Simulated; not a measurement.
Molecular dynamics, with input and output: C₂H₆OSSi (part 1 of 2)

The run: molecular dynamics of C₂H₆OSSi. Method and program: RKS PBE/6-31G*.

The geometry comes from this level: PBE0-D4/def2-TZVP. Figures and captions count atoms from 1; the log counts them from 0 in places.

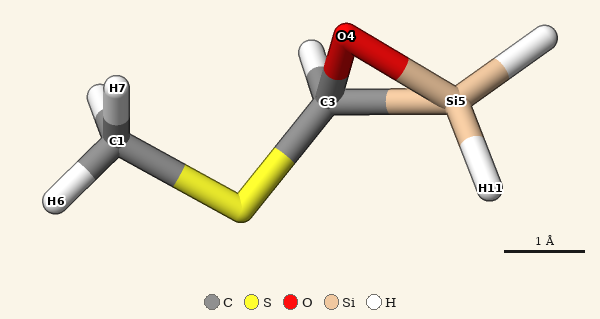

*The starting structure (stick view, seen at a tilt; atoms are numbered from 1 in the order of the input).*

Bond lengths as drawn: C–H 1.09 Å, C–O 1.48 Å, C–S 1.76 to 1.80 Å, C–Si 1.81 Å, H–Si 1.48 Å and O–Si 1.66 Å.

### Results in brief

| quantity | value |
| --- | --- |
| outcome | finished |
| mean temperature over the second half | 571 K |
| trajectory | 30 steps, 30 fs |
| ensemble | nvt_langevin |
| temperature in the input | 1000 K |
| time step | 1 fs |
| potential energy (last step) | −22915.5624 eV |
| SCF solution under orbital rotations (last step) | stable |
| largest force (length of the vector) (last step) | 1.930 eV/Å |
| dipole moment (last step) | 1.58 D |
| hardware | 4 threads of Arm Neoverse V2, 23 GiB of memory available, shared host |
| wall time | 31 s (CPU time 1.9 min) |
| peak memory | 0.14 GiB |

### Notes

So short a trajectory is not equilibrated. The logged temperature at the start can lie below the typed one, since it is counted over all degrees of freedom. The temperature stays far from the 1000 K of the thermostat over the second half: the run isn't equilibrated.

### Input
```yaml
crystal:
  periodic: [false, false, false]
  atoms:
    - {symbol: C, position_ang: [-1.258795, 1.510515, -0.791443]}
    - {symbol: S, position_ang: [-0.830700, -0.225732, -1.016647]}
    - {symbol: C, position_ang: [0.661465, -0.303961, -0.090480]}
    - {symbol: O, position_ang: [0.532482, -0.243642, 1.383493]}
    - {symbol: Si, position_ang: [1.051235, -1.751577, 0.924422]}
    - {symbol: H, position_ang: [-2.195892, 1.680594, -1.322799]}
    - {symbol: H, position_ang: [-1.400722, 1.732675, 0.265771]}
    - {symbol: H, position_ang: [-0.488822, 2.158863, -1.212710]}
    - {symbol: H, position_ang: [1.444416, 0.369439, -0.437575]}
    - {symbol: H, position_ang: [2.446014, -2.107324, 1.261481]}
    - {symbol: H, position_ang: [0.104616, -2.876948, 1.057089]}
basis:
  gaussian: {orbitals: "6-31G*"}
hamiltonian: {xc: {name: PBE}}
md: {timestep: 1 fs, n_steps: 30, ensemble: nvt_langevin, temperature: 1000, initial_velocities: maxwell_boltzmann, friction: 0.01, seed: 5}
```

Launch command:
```bash
dft run in.yaml --threads 4 --pin off --events-out ev --progress --plain --max-ram 10444MiB
```

### What the program printed
```
Functional definition: PBE
  name "PBE"
  cite "Perdew, Burke & Ernzerhof, Phys. Rev. Lett. 77, 3865 (1996) doi:10.1103/PhysRevLett.77.3865"
  parent pbe
  parameter kappa = 0.804
  parameter beta = 0.06672455060314922
  exchange = pbe_x(kappa = kappa, mu = beta*pi^2/3)
  correlation = pbe_c(beta = beta)
1149 factors; their error is unknown
mean field evaluation 1: about -22906.5721 eV, gradient 6.6e1 eV
mean field evaluation 2: about -22853.7733 eV, gradient 1.6e2 eV
mean field evaluation 4: about -22915.8019 eV, gradient 1.5e1 eV
mean field evaluation 8: about -22916.2329 eV, gradient 1.3e-1 eV
mean field evaluation 16: about -22916.1386 eV, gradient 1.7e-3 eV
mean field -22916.13864316 eV, -842.1525620195 hartree, gradient 1.7e-5 eV, S^2 0.000000; 0 other end points of the search recorded, 0 dependent functions left out
the calculation of the forces begins
reference -22916.13867795 eV, -842.1525632980 hartree; 28, 28 occupied and 67, 67 virtual orbitals, 1149 factors
md step     0: t =     0.00 fs  T =   909.1 K  F+E_penalty+E_count = -22916.13864316 eV  E_kin = 1.292600 eV  (29 SCF iters)
these checks for a lower state are left out or cut short: starts, cluster_reference, orbital_swaps, neighbouring_geometries, increment
1149 factors; their error is unknown
mean field -22916.00851467 eV, -842.1477798857 hartree, gradient 1.7e-5 eV, S^2 0.000000; 0 other end points of the search recorded, 0 dependent functions left out
the calculation of the forces begins
reference -22916.00854951 eV, -842.1477811659 hartree; 28, 28 occupied and 67, 67 virtual orbitals, 1149 factors
md step     1: t =     1.00 fs  T =   850.8 K  F+E_penalty+E_count = -22916.00851467 eV  E_kin = 1.209789 eV  (30 SCF iters)
[... from here on the SCF iterations and repeated set-up lines of each step are left out, up to the last step ...]
md step     2: t =     2.00 fs  T =   716.3 K  F+E_penalty+E_count = -22915.79861621 eV  E_kin = 1.018480 eV  (29 SCF iters)
md step     3: t =     3.00 fs  T =   655.8 K  F+E_penalty+E_count = -22915.66107877 eV  E_kin = 0.932498 eV  (30 SCF iters)
md step     4: t =     4.00 fs  T =   586.7 K  F+E_penalty+E_count = -22915.58681719 eV  E_kin = 0.834241 eV  (30 SCF iters)
md step     5: t =     5.00 fs  T =   530.4 K  F+E_penalty+E_count = -22915.52941973 eV  E_kin = 0.754130 eV  (30 SCF iters)
md step     6: t =     6.00 fs  T =   520.3 K  F+E_penalty+E_count = -22915.45875209 eV  E_kin = 0.739731 eV  (30 SCF iters)
md step     7: t =     7.00 fs  T =   480.1 K  F+E_penalty+E_count = -22915.37588524 eV  E_kin = 0.682608 eV  (30 SCF iters)
md step     8: t =     8.00 fs  T =   426.9 K  F+E_penalty+E_count = -22915.31763084 eV  E_kin = 0.606936 eV  (31 SCF iters)
md step     9: t =     9.00 fs  T =   439.4 K  F+E_penalty+E_count = -22915.35739827 eV  E_kin = 0.624741 eV  (31 SCF iters)
md step    10: t =    10.00 fs  T =   543.6 K  F+E_penalty+E_count = -22915.49472646 eV  E_kin = 0.772946 eV  (30 SCF iters)
md step    11: t =    11.00 fs  T =   604.1 K  F+E_penalty+E_count = -22915.60588033 eV  E_kin = 0.858886 eV  (31 SCF iters)
md step    12: t =    12.00 fs  T =   547.9 K  F+E_penalty+E_count = -22915.60922401 eV  E_kin = 0.779098 eV  (31 SCF iters)
md step    13: t =    13.00 fs  T =   498.9 K  F+E_penalty+E_count = -22915.57476901 eV  E_kin = 0.709435 eV  (30 SCF iters)
md step    14: t =    14.00 fs  T =   507.1 K  F+E_penalty+E_count = -22915.57019198 eV  E_kin = 0.721071 eV  (30 SCF iters)
md step    15: t =    15.00 fs  T =   534.4 K  F+E_penalty+E_count = -22915.56783190 eV  E_kin = 0.759788 eV  (31 SCF iters)
md step    16: t =    16.00 fs  T =   538.6 K  F+E_penalty+E_count = -22915.53610476 eV  E_kin = 0.765787 eV  (30 SCF iters)
md step    17: t =    17.00 fs  T =   514.2 K  F+E_penalty+E_count = -22915.46896770 eV  E_kin = 0.731081 eV  (30 SCF iters)
md step    18: t =    18.00 fs  T =   494.4 K  F+E_penalty+E_count = -22915.38979978 eV  E_kin = 0.703019 eV  (30 SCF iters)
md step    19: t =    19.00 fs  T =   523.0 K  F+E_penalty+E_count = -22915.40905653 eV  E_kin = 0.743578 eV  (30 SCF iters)
md step    20: t =    20.00 fs  T =   654.8 K  F+E_penalty+E_count = -22915.54289315 eV  E_kin = 0.931080 eV  (30 SCF iters)
md step    21: t =    21.00 fs  T =   685.9 K  F+E_penalty+E_count = -22915.61589469 eV  E_kin = 0.975229 eV  (30 SCF iters)
md step    22: t =    22.00 fs  T =   668.0 K  F+E_penalty+E_count = -22915.56877641 eV  E_kin = 0.949760 eV  (30 SCF iters)
md step    23: t =    23.00 fs  T =   610.9 K  F+E_penalty+E_count = -22915.52670871 eV  E_kin = 0.868583 eV  (30 SCF iters)
md step    24: t =    24.00 fs  T =   638.9 K  F+E_penalty+E_count = -22915.57701095 eV  E_kin = 0.908474 eV  (30 SCF iters)
md step    25: t =    25.00 fs  T =   599.0 K  F+E_penalty+E_count = -22915.57380123 eV  E_kin = 0.851746 eV  (30 SCF iters)
md step    26: t =    26.00 fs  T =   549.4 K  F+E_penalty+E_count = -22915.49695369 eV  E_kin = 0.781107 eV  (30 SCF iters)
md step    27: t =    27.00 fs  T =   505.3 K  F+E_penalty+E_count = -22915.42220086 eV  E_kin = 0.718445 eV  (30 SCF iters)
md step    28: t =    28.00 fs  T =   502.2 K  F+E_penalty+E_count = -22915.41659962 eV  E_kin = 0.714104 eV  (30 SCF iters)
md step    29: t =    29.00 fs  T =   528.0 K  F+E_penalty+E_count = -22915.47745414 eV  E_kin = 0.750768 eV  (30 SCF iters)
these checks for a lower state are left out or cut short: starts, cluster_reference, orbital_swaps, neighbouring_geometries, increment
1149 factors; their error is unknown
mean field -22915.56232695 eV, -842.1313827895 hartree, gradient 2.1e-5 eV, S^2 0.000000; 0 other end points of the search recorded, 0 dependent functions left out
the calculation of the forces begins
reference -22915.56236292 eV, -842.1313841111 hartree; 28, 28 occupied and 67, 67 virtual orbitals, 1149 factors
1149 factors; their error is unknown
mean field evaluation 256: about -22845.7178 eV, gradient 1.7e2 eV
mean field -22915.56232695 eV, -842.1313827895 hartree, gradient 2.2e-5 eV, S^2 0.000000; 1 other end points of the search recorded, 0 dependent functions left out
the calculation of the forces begins
reference -22915.56236292 eV, -842.1313841111 hartree; 28, 28 occupied and 67, 67 virtual orbitals, 1149 factors
md step    30: t =    30.00 fs  T =   586.7 K  F+E_penalty+E_count = -22915.56232695 eV  E_kin = 0.834181 eV  (30 SCF iters)
```

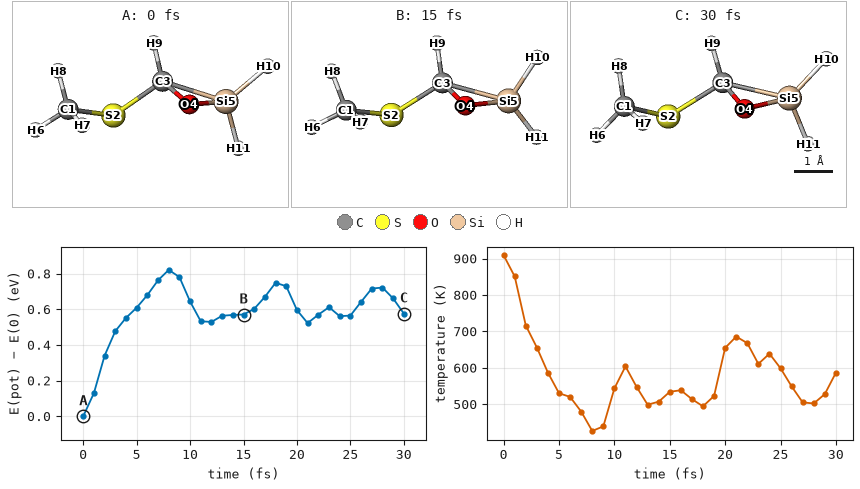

*Frames of the molecular dynamics (ball-and-stick, seen at a tilt) above the curves, on which the letters mark them.*

The trajectory kept here has 31 frames over 30 fs. The temperature starts at 909 K, ranges from 427 to 909 K and averages 571 K over the second half. The potential energy ends 0.576 eV above its first value. After an unweighted best fit of the last frame on the first, the root-mean-square displacement is 0.17 Å.

```
Total energy: -22915.56236292 eV, -842.1313841111 hartree
Atom 0 at    -1.130255     1.705873    -0.705783 Å, force     0.014718    -1.649152    -0.373721 eV/Å
Atom 1 at    -0.964015    -0.157975    -1.016554 Å, force     0.865333     0.046180     0.025208 eV/Å
Atom 2 at     0.629445    -0.492747    -0.173192 Å, force    -0.361578     1.348592    -0.054720 eV/Å
Atom 3 at     0.477490    -0.284925     1.335504 Å, force     1.273124    -0.715091    -0.251811 eV/Å
Atom 4 at     1.168560    -1.833190     0.979895 Å, force    -1.845816     0.185648    -0.533550 eV/Å
Atom 5 at    -2.210230     1.782833    -1.008059 Å, force     1.025917     1.001196    -0.550249 eV/Å
Atom 6 at    -1.159590     1.788580     0.355385 Å, force     0.117252     0.235549     1.390625 eV/Å
Atom 7 at    -0.237744     2.301685    -1.069346 Å, force    -1.355882    -0.293825    -0.407886 eV/Å
Atom 8 at     1.424224     0.201940    -0.593391 Å, force    -0.562626    -0.594093     0.432506 eV/Å
Atom 9 at     2.564373    -2.271074     0.987793 Å, force     0.738573     0.236285     0.294147 eV/Å
Atom 10 at     0.268809    -3.007882     1.250710 Å, force     0.090984     0.198710     0.029452 eV/Å
Dipole moment:     0.321256    -0.004271     0.073352 e Å
```

### Trajectory as extended XYZ (Å, eV, eV/Å), 19 of the 31 frames kept, from step=0 to step=30
```
11
Properties=species:S:1:pos:R:3:forces:R:3 step=0 time_fs=0.0 energy=-22916.13864 temperature=909.1
C    -1.2588    1.5105   -0.7914   -0.0432   0.1359   0.0065
S    -0.8307   -0.2257   -1.0166   -0.4159  -0.5774  -0.4741
C     0.6615   -0.3040   -0.0905    0.1365   0.1532  -0.2153
O     0.5325   -0.2436    1.3835   -0.3536   1.0750   0.7331
Si    1.0512   -1.7516    0.9244    0.3838  -1.1865  -0.0073
H    -2.1959    1.6806   -1.3228   -0.3142   0.0978  -0.1692
H    -1.4007    1.7327    0.2658   -0.0536   0.1167   0.3651
H    -0.4888    2.1589   -1.2127    0.2457   0.2777  -0.1348
H     1.4444    0.3694   -0.4376    0.3039   0.2409  -0.1424
H     2.4460   -2.1073    1.2615    0.2891  -0.0885   0.0454
H     0.1046   -2.8769    1.0571   -0.1785  -0.2449  -0.0069
11
Properties=species:S:1:pos:R:3:forces:R:3 step=2 time_fs=2.0 energy=-22915.79862 temperature=716.3
C    -1.2569    1.5373   -0.7954   -0.9520  -1.0592   3.6216
S    -0.8278   -0.2236   -1.0153   -1.1094  -0.5904  -0.4400
C     0.6467   -0.3224   -0.0952   -0.1646  -0.2231   0.0547
O     0.5389   -0.2430    1.3702   -0.5991   0.9932   0.9620
Si    1.0489   -1.7583    0.9284    0.8278  -0.7248  -0.0012
H    -2.2179    1.6941   -1.2485   -0.5435   0.3513  -0.7891
H    -1.4082    1.8051    0.3559    0.5236  -0.5187  -2.0847
H    -0.4311    2.0235   -1.2068    1.2116   1.7834  -0.8811
H     1.4422    0.3042   -0.4249    0.9475   0.8101  -0.5496
H     2.4594   -2.0042    1.2609    0.4501  -0.2272   0.0485
H     0.2043   -2.9259    1.0902   -0.5919  -0.5946   0.0590
11
Properties=species:S:1:pos:R:3:forces:R:3 step=3 time_fs=3.0 energy=-22915.66108 temperature=655.8
C    -1.2560    1.5482   -0.7920   -0.5809  -0.8554   3.6822
S    -0.8263   -0.2223   -1.0143   -1.4493  -0.6407  -0.4312
C     0.6380   -0.3318   -0.0970    0.2887   0.0216   0.0030
O     0.5424   -0.2422    1.3654   -0.7077   0.9014   1.0239
Si    1.0490   -1.7626    0.9302    0.9995  -0.6523   0.0578
H    -2.2366    1.7066   -1.2161   -0.2393   0.3628  -0.8769
H    -1.4069    1.8344    0.3764    0.6815  -0.6619  -2.3891
H    -0.3853    1.9738   -1.2169    0.5655   1.7354  -0.6448
H     1.4565    0.2819   -0.4242    0.6838   0.6327  -0.5126
H     2.4727   -1.9545    1.2615    0.3702  -0.2757   0.0140
H     0.2450   -2.9575    1.1040   -0.6120  -0.5680   0.0738
11
Properties=species:S:1:pos:R:3:forces:R:3 step=5 time_fs=5.0 energy=-22915.52942 temperature=530.4
C    -1.2558    1.5679   -0.7744    0.9050  -0.2526   1.9683
S    -0.8255   -0.2188   -1.0114   -1.9896  -0.6525  -0.4224
C     0.6229   -0.3500   -0.1019    1.4362   0.5936  -0.0758
O     0.5484   -0.2362    1.3599   -0.8219   0.5781   0.9485
Si    1.0514   -1.7716    0.9357    1.1309  -0.7133   0.2738
H    -2.2701    1.7370   -1.1728    0.5680   0.2551  -0.8677
H    -1.3899    1.8777    0.3537    0.7463  -0.7013  -1.7188
H    -0.2902    1.9241   -1.2370   -1.5111   1.2546   0.2282
H     1.4937    0.2442   -0.4351   -0.1555   0.1165  -0.2887
H     2.5019   -1.8609    1.2715    0.0802  -0.3809  -0.0833
H     0.3131   -3.0357    1.1319   -0.3885  -0.0974   0.0381
```
